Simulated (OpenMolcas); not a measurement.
# C$_{2}$H$_{5}$FNSi: energy and gradient calculation (part 1 of 2)

The run: energy and gradient calculation of C$_{2}$H$_{5}$FNSi, multiplicity 2, SMILES C=C[Si](N)F. Method and program: B3LYP/6-31G*, UKS (OpenMolcas 26.06).

The geometry comes from this level: PBE0-D4/def2-TZVP.

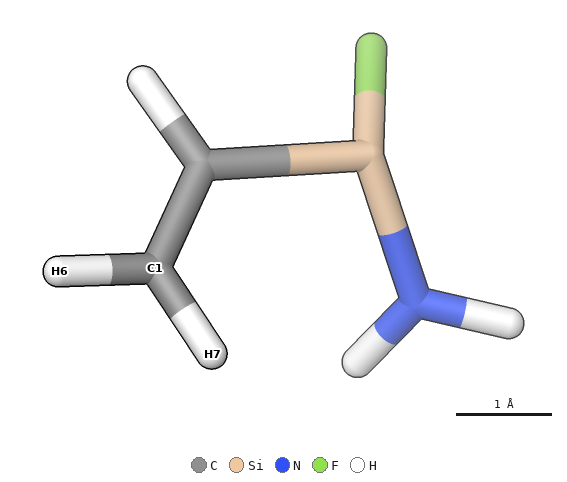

Fig. 1: The structure as given in the input (stick view, seen at a tilt; atoms are numbered from 1 in the order of the input).

Input:
```
>>> EXPORT MOLCAS_PRINT=2

&GATEWAY
  BASLIB = $CurrDir
  COORD = coord.xyz
  BASIS = 6-31Gs
  GROUP = NoSym

&SEWARD
  GRIDINPUT
  Grid=UltraFine
  End of Grid

&SCF
  UHF
  SPIN = 2
  KSDFT = B3LYP
  THRESHOLDS = 1e-10 1e-07 1e-07 1e-05
  PRORBITALS = 1 1

&ALASKA
```

File coord.xyz:
```
10

C     -0.738300     1.181200    -0.941900
C     -0.674200    -0.150400    -0.917000
Si     0.666000    -1.076600    -0.046200
N      1.160300    -0.187000     1.316700
F      0.086700    -2.544300     0.286300
H     -1.512500     1.711600    -1.489100
H     -0.013900     1.795400    -0.414600
H     -1.408300    -0.721500    -1.482200
H      2.016600    -0.382500     1.806100
H      0.500900     0.322900     1.884900
```

Command:
```bash
export MOLCAS_MEM=1860
pymolcas job.input > job.log
```

What the program printed:
```
--- Start Module: gateway ---

                                              &GATEWAY

                       available to each process: 1.9 GB of memory, 1 thread

 Basis Set     1 Label: C.6-31GS
 Basis set is read from library:.
 basistype.tbl is not found

 Basis Set     2 Label: SI.6-31GS
 Basis set is read from library:.
 basistype.tbl is not found

 Basis Set     3 Label: N.6-31GS
 Basis set is read from library:.
 basistype.tbl is not found

 Basis Set     4 Label: F.6-31GS
 Basis set is read from library:.
 basistype.tbl is not found

 Basis Set     5 Label: H.6-31GS
 Basis set is read from library:.
 basistype.tbl is not found

++    Symmetry information:
      ---------------------

                    Character Table for C1

                             E
                    a        1  x, y, xy, Rz, z, xz, Ry, yz, Rx, I
--

++    Basis set information:
      ----------------------

      Basis set label: C.6-31GS.........

      Electronic valence basis set:
      ------------------
      Associated Effective Charge   6.000000 au
      Associated Actual Charge      6.000000 au
      Nuclear Model: Point charge

      Shell  nPrim  nBasis  Cartesian Spherical Contaminant
         s      10       3        X
         p       4       2        X
         d       1       1        X

      Basis set label: SI.6-31GS.........

      Electronic valence basis set:
      ------------------
      Associated Effective Charge  14.000000 au
      Associated Actual Charge     14.000000 au
      Nuclear Model: Point charge

      Shell  nPrim  nBasis  Cartesian Spherical Contaminant
         s      16       4        X
         p      10       3        X
         d       1       1        X

      Basis set label: N.6-31GS.........

      Electronic valence basis set:
      ------------------
      Associated Effective Charge   7.000000 au
      Associated Actual Charge      7.000000 au
      Nuclear Model: Point charge

      Shell  nPrim  nBasis  Cartesian Spherical Contaminant
         s      10       3        X
         p       4       2        X
         d       1       1        X

      Basis set label: F.6-31GS.........

      Electronic valence basis set:
      ------------------
      Associated Effective Charge   9.000000 au
      Associated Actual Charge      9.000000 au
      Nuclear Model: Point charge

      Shell  nPrim  nBasis  Cartesian Spherical Contaminant
         s      10       3        X
         p       4       2        X
         d       1       1        X

      Basis set label: H.6-31GS.........

      Electronic valence basis set:
      ------------------
      Associated Effective Charge   1.000000 au
      Associated Actual Charge      1.000000 au
      Nuclear Model: Point charge

      Shell  nPrim  nBasis  Cartesian Spherical Contaminant
         s       4       2        X
--

++    Molecular structure info:
      -------------------------

                    ************************************************
                    **** Cartesian Coordinates / bohr, angstrom ****
                    ************************************************

     Center  Label                x              y              z                     x              y              z
        1      C1              -1.395185       2.232144      -1.779933             -0.738300       1.181200      -0.941900
        2      C2              -1.274053      -0.284215      -1.732879             -0.674200      -0.150400      -0.917000
        3      SI3              1.258558      -2.034479      -0.087305              0.666000      -1.076600      -0.046200
        4      N4               2.192649      -0.353379       2.488202              1.160300      -0.187000       1.316700
        5      F5               0.163839      -4.808030       0.541029              0.086700      -2.544300       0.286300
        6      H6              -2.858211       3.234455      -2.813991             -1.512500       1.711600      -1.489100
        7      H7              -0.026267       3.392814      -0.783480             -0.013900       1.795400      -0.414600
        8      H8              -2.661301      -1.363437      -2.800952             -1.408300      -0.721500      -1.482200
        9      H9               3.810822      -0.722820       3.413034              2.016600      -0.382500       1.806100
       10      H10              0.946564       0.610193       3.561945              0.500900       0.322900       1.884900

                    ***************************************
                    *    InterNuclear Distances / bohr    *
                    ***************************************

               1 C1            2 C2            3 SI3           4 N4            5 F5            6 H6
    1 C1       0.000000
    2 C2       2.519713        0.000000
    3 SI3      5.302020        3.490767        0.000000
    4 N4       6.146093        5.462631        3.214322        0.000000
    5 F5       7.575056        5.263373        3.047261        5.267967        0.000000
    6 H6       2.052888        4.007418        7.221099        8.154569        9.223368        0.000000
    7 H7       2.052805        3.997358        5.620583        5.446234        8.309291        3.488260
    8 H8       3.946358        2.056686        4.814506        7.249566        5.569154        4.602126
    9 H9       7.924723        7.247672        4.526243        1.900075        6.183675        9.945445
   10 H10      6.053939        5.810875        4.517594        1.906337        6.252658        7.875000

               7 H7            8 H8            9 H9           10 H10
    7 H7       0.000000
    8 H8       5.799614        0.000000
    9 H9       7.019433        8.995132        0.000000
   10 H10      5.250915        7.576171        3.162763        0.000000

                    *******************************************
                    *    InterNuclear Distances / angstrom    *
                    *******************************************

               1 C1            2 C2            3 SI3           4 N4            5 F5            6 H6
    1 C1       0.000000
    2 C2       1.333374        0.000000
    3 SI3      2.805708        1.847234        0.000000
    4 N4       3.252373        2.890700        1.700946        0.000000
    5 F5       4.008547        2.785257        1.612541        2.787688        0.000000
    6 H6       1.086341        2.120634        3.821241        4.315212        4.880796        0.000000
    7 H7       1.086298        2.115311        2.974284        2.882023        4.397087        1.845908
    8 H8       2.088323        1.088352        2.547727        3.836305        2.947069        2.435340
    9 H9       4.193583        3.835303        2.395185        1.005476        3.272260        5.262903
   10 H10      3.203606        3.074982        2.390608        1.008790        3.308764        4.167270

               7 H7            8 H8            9 H9           10 H10
    7 H7       0.000000
    8 H8       3.069024        0.000000
    9 H9       3.714524        4.760019        0.000000
   10 H10      2.778664        4.009137        1.673662        0.000000

                    **************************************
                    *    Valence Bond Angles / degree    *
                    **************************************
                          Atom centers                 Phi
                      2 C2       1 C1       6 H6       122.09
                      2 C2       1 C1       7 H7       121.57
                      6 H6       1 C1       7 H7       116.34
                      1 C1       2 C2       8 H8       118.81
                      9 H9       4 N4      10 H10      112.38

           ***************************************************************
           *              Valence Dihedral Angles / degree               *
           ***************************************************************
                    Atom centers                       Phi1     Phi2     Theta
           6 H6       1 C1       2 C2       8 H8        122.09   118.81     1.43
           7 H7       1 C1       2 C2       8 H8        121.57   118.81  -178.45
--

            Nuclear Potential Energy            219.15142147 au

--- Stop Module: gateway /rc=_RC_ALL_IS_WELL_ ---

--- Start Module: seward ---

                                              &SEWARD

                       available to each process: 1.9 GB of memory, 1 thread

               SEWARD will generate:
                  Multipole Moment integrals up to order  2
                  Kinetic Energy integrals
                  Nuclear Attraction integrals (point charge)
                  One-Electron Hamiltonian integrals
                  Velocity integrals
                  Orbital angular momentum around (  0.4022  -1.3847   0.0123 )
                  Velocity quadrupole around (  0.4022  -1.3847   0.0123 )
                  Two-Electron Repulsion integrals

                   Integrals are discarded if absolute value <: 1.00E-14
                   Integral cutoff threshold is set to       <: 1.00E-16

            Nuclear Potential Energy            219.15142147 au

      Basis set specifications :
      Symmetry species         a
      Basis functions           89

--- Stop Module: seward /rc=_RC_ALL_IS_WELL_ ---
--- Module seward spent 3 seconds ---

--- Start Module: scf ---

                                                &SCF

                       available to each process: 1.9 GB of memory, 1 thread

++    Input section:
      --------------

      Header of the integral files:

      Cartesian coordinates in angstrom:
      -----------------------------------------------------
      No.  Label        X            Y            Z
      -----------------------------------------------------
       1   C1        -0.73830000   1.18120000  -0.94190000
       2   C2        -0.67420000  -0.15040000  -0.91700000
       3   SI3        0.66600000  -1.07660000  -0.04620000
       4   N4         1.16030000  -0.18700000   1.31670000
       5   F5         0.08670000  -2.54430000   0.28630000
       6   H6        -1.51250000   1.71160000  -1.48910000
       7   H7        -0.01390000   1.79540000  -0.41460000
       8   H8        -1.40830000  -0.72150000  -1.48220000
       9   H9         2.01660000  -0.38250000   1.80610000
      10   H10        0.50090000   0.32290000   1.88490000
      -----------------------------------------------------
      Nuclear repulsion energy =  219.15142147
--

++    Orbital specifications:
      -----------------------

      Symmetry species               1
                                     a
      Frozen orbitals                0
      Occupied orbitals alpha       24
      Occupied orbitals beta        23
      Secondary orbitals alpha      65
      Secondary orbitals beta       66
      Deleted orbitals               0
      Total number of orbitals      89
      Number of basis functions     89
--

      Molecular charge                           0.000

      Numerical integration parameters
      --------------------------------
      Radial quadrature type:                         MHL
      Size of radial grid:                            99
      Lebedev angular grid:                           41
      Angular grid pruned with the crowding factor:  1.00E+10
                                 and fading factor:  1.00E+01
      Screening threshold for integral computation:   1.00E-11
      Radial quadrature accuracy:                     1.00E-25
      Maximum batch size:                             128
      AO values are stored on disk
      The same grid will be used for all iterations.

      DFT functional specifications
      -----------------------------
      Using Libxc version: 6.2.2
      Please cite the following reference:
      S. Lehtola, C. Steigemann, M. J.T. Oliveira, and M. A.L. Marques.,  SoftwareX 7, 1–5 (2018) doi:10.1016/j.softx.2017.11.002

      * B3LYP

++    Optimization specifications:
      ----------------------------

      SCF Algorithm: Conventional USCF
      D(i)-D(i-1) density differences are used
      Number of density matrices in core                 5
      Maximum number of NDDO SCF iterations            400
      Maximum number of HF SCF iterations              400
      Threshold for SCF energy change             1.00E-10
      Threshold for density matrix                1.00E-07
      Threshold for Fock matrix                   1.00E-07
      Threshold for linear dependence             1.00E-09
      Threshold at which DIIS is turned on        1.50E-01
      Maximum depth in the DIIS procedure                5
      Maximum depth in the BFGS Hessian update          30
      Threshold at which QNR/C2DIIS is turned on  7.50E-02
      Threshold for Norm(delta) (QNR/C2DIIS)      1.00E-05
      All orbitals punched on: UHFORB
--

      Input vectors read from INPORB
      Orbital file label: *Guess orbitals

++ Convergence information
                               UHF B3LYP      iterations: Energy and convergence statistics
```

Cost: the OpenMolcas run behind this (10 atoms in its input) took 63 s on one thread of AMD EPYC 7R43 (Zen 3). The host was shared with other jobs.
